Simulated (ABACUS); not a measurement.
# Band-structure run of MnSe (part 1 of 2)

- system: MnSe (2 atoms in the cell)
- method: Kohn-Sham DFT of a periodic cell, r2SCAN, SG15 ONCV 1.2 PBE, spin-polarised (ABACUS 3.10.1)

The structure derives from an entry of the Crystallography Open Database. It belongs to a series of runs on one base structure; here: bands on the converged density.

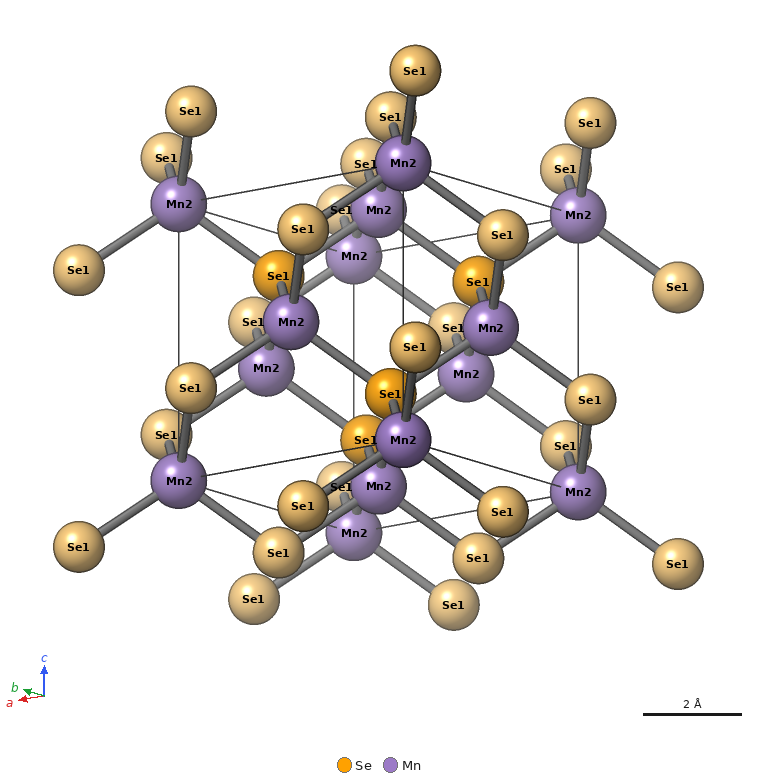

The structure (ball-and-stick view of the cell 4 times as large as that of the calculation, set on its symmetry axes, seen at an oblique angle; neighbours outside the cell are drawn fainter; atoms are numbered from 1 in the order of the input).

### The input
```
INPUT_PARAMETERS
suffix              MnSe
calculation         nscf
basis_type          pw
pseudo_dir          ./
symmetry            -1
dft_functional      MGGA_X_R2SCAN+MGGA_C_R2SCAN
ecutwfc             112.0
pseudo_rcut         10
nspin               2
nbands              23
ks_solver           dav
smearing_method     fd
smearing_sigma      0.00367493
scf_thr             1e-08
scf_nmax            100
mixing_type         broyden
mixing_beta         0.4
mixing_tau          1
init_chg            file
pw_diag_thr         1e-07
out_band            1
kpar                4
```

### File STRU
```
ATOMIC_SPECIES
Se 78.9710 Se_ONCV_PBE-1.2.upf
Mn 54.9380 Mn_ONCV_PBE-1.2.upf

LATTICE_CONSTANT
1.8897261246

LATTICE_VECTORS
-2.9100000000 0.0000000000 2.9100000000
0.0000000000 2.9100000000 2.9100000000
-2.9100000000 2.9100000000 0.0000000000

ATOMIC_POSITIONS
Direct

Se
0.0
1
0.2500000000 0.2500000000 0.2500000000 1 1 1 mag 0

Mn
0.0
1
0.0000000000 0.0000000000 0.0000000000 1 1 1 mag 4
```

### File KPT
```
K_POINTS
12
Line
0.00000000 0.00000000 0.00000000 10 // G
0.50000000 0.00000000 0.50000000 10 // X
0.50000000 0.25000000 0.75000000 10 // W
0.37500000 0.37500000 0.75000000 10 // K
0.00000000 0.00000000 0.00000000 10 // G
0.50000000 0.50000000 0.50000000 10 // L
0.62500000 0.25000000 0.62500000 10 // U
0.50000000 0.25000000 0.75000000 10 // W
0.50000000 0.50000000 0.50000000 10 // L
0.37500000 0.37500000 0.75000000 1 // K
0.62500000 0.25000000 0.62500000 10 // U
0.50000000 0.00000000 0.50000000 1 // X
```

Hardware: 4 threads of Intel Xeon (Sapphire Rapids), 16 GiB of memory available, shared host.

Command:
```bash
OMP_NUM_THREADS=1 mpirun -np 4 abacus > log
```

### What the program printed
```
ABACUS v3.10.1

               Atomic-orbital Based Ab-initio Computation at UStc

 ------------------------------------------------------------------------------------

 READING GENERAL INFORMATION
                           global_out_dir = OUT.MnSe/
                           global_in_card = INPUT
                               pseudo_dir = ./
                              orbital_dir =
                                    DSIZE = 4
                                    GSIZE = 1

 READING UNITCELL INFORMATION
                                    ntype = 2
                  lattice constant (Bohr) = 1.88973
              lattice constant (Angstrom) = 1

 READING ATOM TYPE 1
                               atom label = Se
                      L=0, number of zeta = 1
                      L=1, number of zeta = 1
                      L=2, number of zeta = 1
             number of atom for this type = 1
               magnetization of element 1 = 0

 READING ATOM TYPE 2
                               atom label = Mn
                      L=0, number of zeta = 1
                      L=1, number of zeta = 1
                      L=2, number of zeta = 1
             number of atom for this type = 1
               magnetization of element 2 = 4

                        TOTAL ATOM NUMBER = 2
DIRECT COORDINATES
    atom                   x                   y                   z     mag                  vx                  vy                  vz
taud_Se1            0.2500000000        0.2500000000        0.2500000000  0.0000        0.0000000000        0.0000000000        0.0000000000
taud_Mn1            0.0000000000        0.0000000000        0.0000000000  4.0000        0.0000000000        0.0000000000        0.0000000000

                          Volume (Bohr^3) = 332.587
                             Volume (A^3) = 49.2843

 Lattice vectors: (Cartesian coordinate: in unit of a_0)
                -2.91                  +0               +2.91
                   +0               +2.91               +2.91
                -2.91               +2.91                  +0
 Reciprocal vectors: (Cartesian coordinate: in unit of 2 pi/a_0)
            -0.171821           -0.171821           +0.171821
            +0.171821           +0.171821           +0.171821
            -0.171821           +0.171821           -0.171821
 The esolver type has been set to : ksdft_pw

                PAO radial cut off (Bohr) = 10

 Read in pseudopotential file is Se_ONCV_PBE-1.2.upf
                     pseudopotential type = NC
          exchange-correlation functional = PBE
                 nonlocal core correction = 0
                        valence electrons = 6
                                     lmax = 2
                           number of zeta = 0
                     number of projectors = 6
                           L of projector = 0
                           L of projector = 0
                           L of projector = 1
                           L of projector = 1
                           L of projector = 2
                           L of projector = 2
 XC functional updated to : MGGA_X_R2SCAN+MGGA_C_R2SCAN
          exchange-correlation functional = MGGA_X_R2SCAN+MGGA_C_R2SCAN
                PAO radial cut off (Bohr) = 10

 Read in pseudopotential file is Mn_ONCV_PBE-1.2.upf
                     pseudopotential type = NC
          exchange-correlation functional = PBE
                 nonlocal core correction = 0
                        valence electrons = 15
                                     lmax = 2
                           number of zeta = 0
                     number of projectors = 6
                           L of projector = 0
                           L of projector = 0
                           L of projector = 1
                           L of projector = 1
                           L of projector = 2
                           L of projector = 2
 XC functional updated to : MGGA_X_R2SCAN+MGGA_C_R2SCAN
          exchange-correlation functional = MGGA_X_R2SCAN+MGGA_C_R2SCAN
     initial pseudo atomic orbital number = 0
 The readin total magnetization is 4

 SETUP THE ELECTRONS NUMBER
            electron number of element Se = 6
      total electron number of element Se = 6
            electron number of element Mn = 15
      total electron number of element Mn = 15
            AUTOSET number of electrons:  = 21
                           occupied bands = 11
                                   NBANDS = 23
                                   NLOCAL = 18

%%%%%%%%%%%%%%%%%%%%%%%%%%%%%%%%%%%%%%%%%%%%%%%%%%%%%%%%%%%%%%%%%%%%%%%%%%%%%%%%%%%%%%%%%%%%%%%%%%%%%%%%%%
 Warning: the number of valence electrons in pseudopotential > 7 for Mn: [Ar] 3d5 4s2
 Pseudopotentials with additional electrons can yield (more) accurate outcomes, but may be less efficient.
 If you're confident that your chosen pseudopotential is appropriate, you can safely ignore this warning.
%%%%%%%%%%%%%%%%%%%%%%%%%%%%%%%%%%%%%%%%%%%%%%%%%%%%%%%%%%%%%%%%%%%%%%%%%%%%%%%%%%%%%%%%%%%%%%%%%%%%%%%%%%

 SETUP THE PLANE WAVE BASIS
 energy cutoff for charge/potential (unit:Ry) = 448
            fft grid for charge/potential = [ 54, 54, 54 ]
                        fft grid division = [ 1, 1, 1 ]
        big fft grid for charge/potential = [ 54, 54, 54 ]
                                     nbxx = 157464
                                     nrxx = 157464

 SETUP PLANE WAVES FOR CHARGE/POTENTIAL
                    number of plane waves = 53377
                         number of sticks = 1879

 PARALLEL PW FOR CHARGE/POTENTIAL
     PROC   COLUMNS(POT)             PW
        1           1879          53377
 --------------- sum -------------------
        1           1879          53377
                            number of |g| = 461
                                  max |g| = 40.4754
                                  min |g| = 0

----------- Double Check Mixing Parameters Begin ------------
mixing_type: broyden
mixing_beta: 0.4
mixing_gg0: 1
mixing_gg0_min: 0.1
mixing_beta_mag: 1.6
mixing_gg0_mag: 0
mixing_ndim: 8
----------- Double Check Mixing Parameters End ------------

 SETUP K-POINTS
                                    nspin = 2
                                   nkstot = 102
K-POINTS DIRECT COORDINATES
 KPOINTS    DIRECT_X    DIRECT_Y    DIRECT_Z  WEIGHT
       1  0.00000000  0.00000000  0.00000000  1.0000
       2  0.05000000  0.00000000  0.05000000  1.0000
       3  0.10000000  0.00000000  0.10000000  1.0000
       4  0.15000000  0.00000000  0.15000000  1.0000
       5  0.20000000  0.00000000  0.20000000  1.0000
       6  0.25000000  0.00000000  0.25000000  1.0000
       7  0.30000000  0.00000000  0.30000000  1.0000
       8  0.35000000  0.00000000  0.35000000  1.0000
       9  0.40000000  0.00000000  0.40000000  1.0000
      10  0.45000000  0.00000000  0.45000000  1.0000
      11  0.50000000  0.00000000  0.50000000  1.0000
      12  0.50000000  0.02500000  0.52500000  1.0000
      13  0.50000000  0.05000000  0.55000000  1.0000
      14  0.50000000  0.07500000  0.57500000  1.0000
      15  0.50000000  0.10000000  0.60000000  1.0000
      16  0.50000000  0.12500000  0.62500000  1.0000
      17  0.50000000  0.15000000  0.65000000  1.0000
      18  0.50000000  0.17500000  0.67500000  1.0000
      19  0.50000000  0.20000000  0.70000000  1.0000
      20  0.50000000  0.22500000  0.72500000  1.0000
      21  0.50000000  0.25000000  0.75000000  1.0000
      22  0.48750000  0.26250000  0.75000000  1.0000
      23  0.47500000  0.27500000  0.75000000  1.0000
      24  0.46250000  0.28750000  0.75000000  1.0000
      25  0.45000000  0.30000000  0.75000000  1.0000
      26  0.43750000  0.31250000  0.75000000  1.0000
      27  0.42500000  0.32500000  0.75000000  1.0000
      28  0.41250000  0.33750000  0.75000000  1.0000
      29  0.40000000  0.35000000  0.75000000  1.0000
      30  0.38750000  0.36250000  0.75000000  1.0000
[... 72 further k points ...]

           k-point number in this process = 26
       minimum distributed K point number = 25
                             nks(nspin=2) = 52
                          nkstot(nspin=2) = 204

[... K-POINTS CARTESIAN COORDINATES: 52 rows ...]

[... K-POINTS DIRECT COORDINATES: 52 rows ...]

 SETUP PLANE WAVES FOR WAVE FUNCTIONS
     energy cutoff for wavefunc (unit:Ry) = 112
              fft grid for wave functions = [ 54, 54, 54 ]
                    number of plane waves = 7823
                         number of sticks = 517

 PARALLEL PW FOR WAVE FUNCTIONS
     PROC   COLUMNS(POT)             PW
        1            517           7823
 --------------- sum -------------------
        1            517           7823

 SETUP NONLOCAL PSEUDOPOTENTIALS IN PLANE WAVE BASIS
 Se non-local projectors:
 projector 1 L=0
 projector 2 L=0
 projector 3 L=1
 projector 4 L=1
 projector 5 L=2
 projector 6 L=2
 Mn non-local projectors:
 projector 1 L=0
 projector 2 L=0
 projector 3 L=1
 projector 4 L=1
 projector 5 L=2
 projector 6 L=2
      TOTAL NUMBER OF NONLOCAL PROJECTORS = 36

 Init Non-Local PseudoPotential table :
 Init Non-Local-Pseudopotential done.

                                     npwx = 6710
```
